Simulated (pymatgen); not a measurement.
# X-ray and neutron powder patterns of Na₃Bi

Na₃Bi in the cubic space group Fm3̄m, a = 7.591 Å (computed by DFT). Both patterns were computed from this one structure by kinematic theory, for Cu Kα radiation (1.5418 Å) and neutrons of 1.494 Å (nuclear scattering alone). The axis d doesn’t depend on the wavelength, so lines of the same planes stand at the same place.

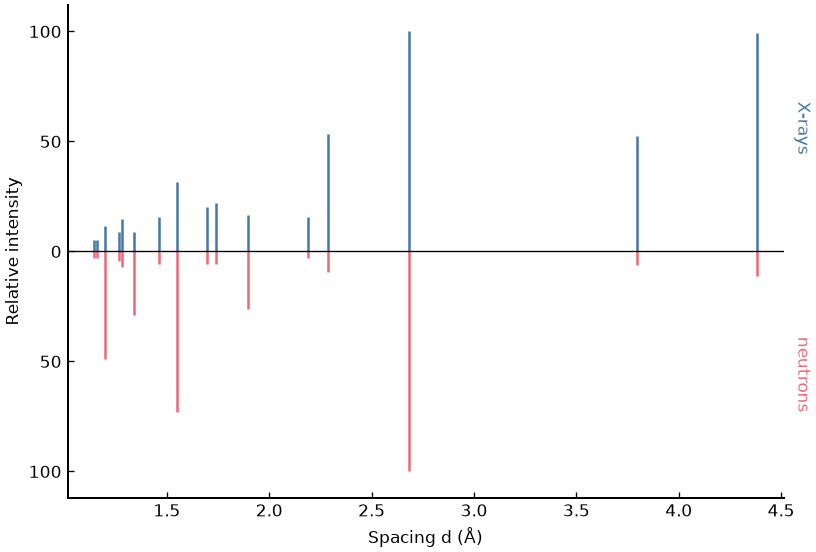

(220), at d = 2.684 Å, is the strongest line with both in the range shown. (422) goes from 32 % with X-rays to 73 % with neutrons. (111) goes from 99 % with X-rays to 11 % with neutrons. X-rays scatter from electrons, so Bi with 83 of them outweighs Na with 11, and the atoms' scattering falls off towards small d. Neutrons scatter from nuclei, without such a fall-off, and with scattering lengths that have nothing to do with the number of electrons: 8.5 fm for Bi and 3.6 fm for Na. The X-ray pattern was computed with B factors of 1.1 to 1.5 Å², the neutron pattern with the atoms at rest. Both patterns are scaled to their strongest line in the range shown; lines under about 2 % are missing. Whether Na₃Bi takes this structure at room conditions isn't tested here.

Run times and hardware (pymatgen, Na3Bi), all on 1 thread of Arm Neoverse V2, shared host:

| run | wall time |
| --- | --- |
| X-ray powder pattern | 1.2 s |
| neutron powder pattern | 1.5 s |
